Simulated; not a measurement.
## Ca3Mg: an electron-density study

Space group Imm2. The cell comes from a database of computed structures, not from a measurement.

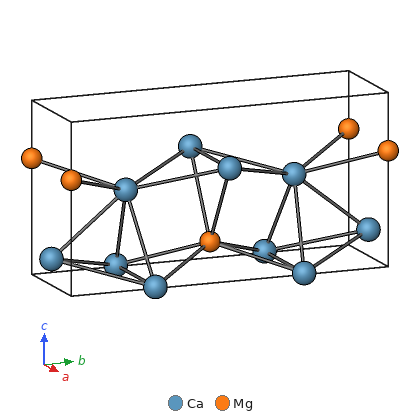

The conventional cell.

```
Ca Mg
1.0
     3.74564    0.00000    0.00000
     0.00000   12.30268    0.00000
     0.00000    0.00000    6.41773
Ca Mg
6 2
Direct
  0.50000 0.00000 0.15062
  0.00000 0.50000 0.65062
  0.00000 0.73457 0.00828
  0.50000 0.23457 0.50828
  0.00000 0.26543 0.00828
  0.50000 0.76543 0.50828
  0.00000 0.00000 0.66614
  0.50000 0.50000 0.16614
```

Level of theory: DFT PBEsol, scalar-relativistic, plane waves, PAW.

Core electrons are frozen (PAW), so the maps are meaningful between the atoms, not at the nuclei.

### 1. Bonding charge

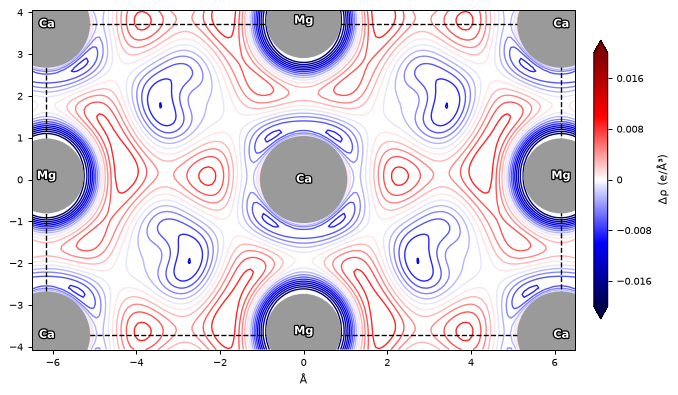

Density of the crystal less the sum of free-atom densities: a map on the (101̄) plane of the conventional cell, with grey discs over the atomic cores. Cores are masked to 1.0 Å (Ca) and 0.9 Å (Mg).

> Read the map: where is density gained and where lost?

Ca–Mg (3.59 Å): Δρ is about zero at the midpoint.
- Over the whole cell, outside the masked cores, the largest gain, 0.015 e/Å³, lies 2.3 Å from a magnesium nucleus and 2.6 Å from a calcium one, and the largest loss lies at the edge of the masked core of Mg.
- The rearranged charge, half the integral of |Δρ|, is about 0.11 e an atom.

### 2. Change of volume

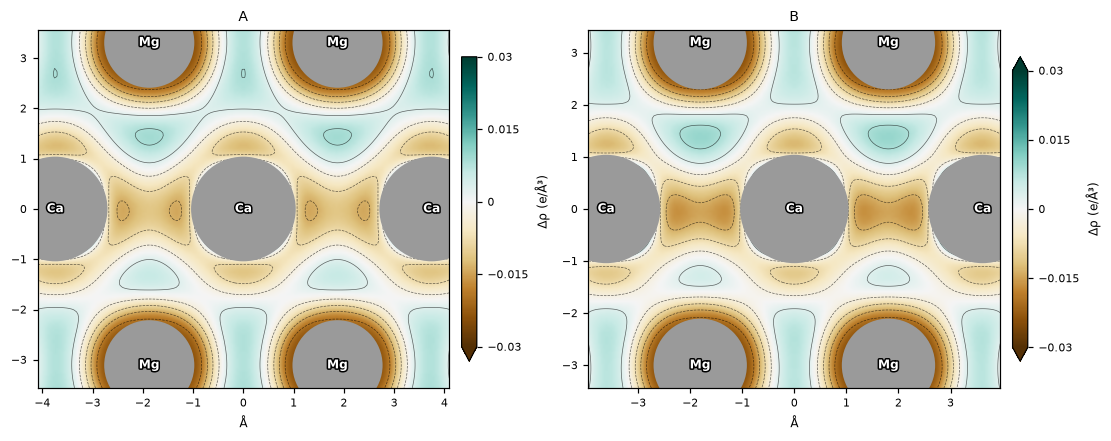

Ca3Mg: deformation density on the (010) plane of the conventional cell at two volumes, with the same fractional coordinates and one colour scale. Grey discs cover the cores. Panel B has 90 % of the volume of panel A.

> What changes between the database cell and the scaled one?

From A to B, Ca–Mg goes from 3.59 to 3.46 Å, and Δρ at its midpoint stays at about zero.
- The pressure is −0.7 GPa in A and 1.5 GPa in B.
- The rearranged charge is 0.11 e an atom in A and 0.10 e in B.

### 3. Moving an atom

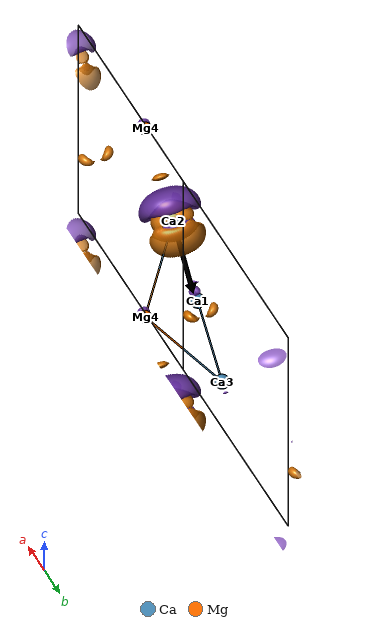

Ca2 was moved by 0.05 Å roughly along [−1 0 −1] in the axes of the cell drawn (arrow, not to scale). Change of the density less the rigid motion of the neutral atom's own density: orange surfaces at +0.0008 and purple ones at −0.0008 e/Å³, in the cell of the calculation (origin moved) seen along [110].

> How do the electrons respond beyond following the atom?

About 0.02 e is rearranged in the cell. Outside the cores the largest gain lies at the edge of the masked core of Ca, and the largest loss lies there too, on other sides.

> How much does the computed force on the atom change?

The force on it changes by 0.09 eV/Å along the move, against it: a stiffness of about 1.8 eV/Å² for this sublattice shift.

### 4. Taking out a sublattice

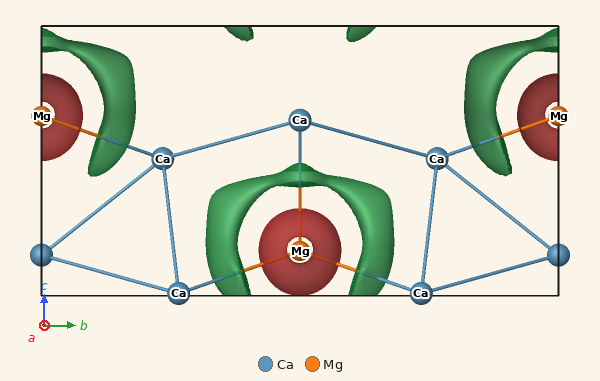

*Density of the crystal less the densities of its Mg sublattice and of the rest (Ca), each computed alone with the atoms in place (the rest without spin, the Mg sublattice without): green surfaces at +0.01 and red ones at −0.01 e/Å³, in the conventional cell seen along the a axis (the regions close to the nuclei are left out). Cores are masked to 1.0 Å (Ca) and 0.9 Å (Mg).*

> How does charge move when the Mg sublattice is put in?

Over the whole cell, outside the masked cores, the largest gain, 0.014 e/Å³, lies 1.8 Å from a magnesium nucleus and 2.3 Å from a calcium one, and the largest loss, 0.03 e/Å³, lies 1.0 Å from a magnesium nucleus.
- About 0.4 e is rearranged for each Mg atom.
- By Bader's partition Mg carries −1.28 e, so it takes electrons from the rest. Among metals such charges hang on how the charge between the atoms is shared out.

> How much energy binds the Mg sublattice to the rest, with both frozen?

E(crystal) − E(Mg sublattice) − E(rest) is −2.4 eV for each Mg atom (negative: bound). The references are the frozen sublattices, not the elements, so this isn't a formation energy. A moment in a sublattice run without spin would make it less negative.

### 5. Putting it together

The two pressures give a mean stiffness −ΔP/Δln V of about 21 GPa over this range, with the atoms held at their fractional positions.

Run times: 76 s (base cell), 63 s (scaled cell), 2.1 min (moved atom), 51 s (the rest) and 9.6 s (sublattice Mg), on 1 thread of Intel(R) Xeon(R) Platinum 8488C (Sapphire Rapids) (shared host).
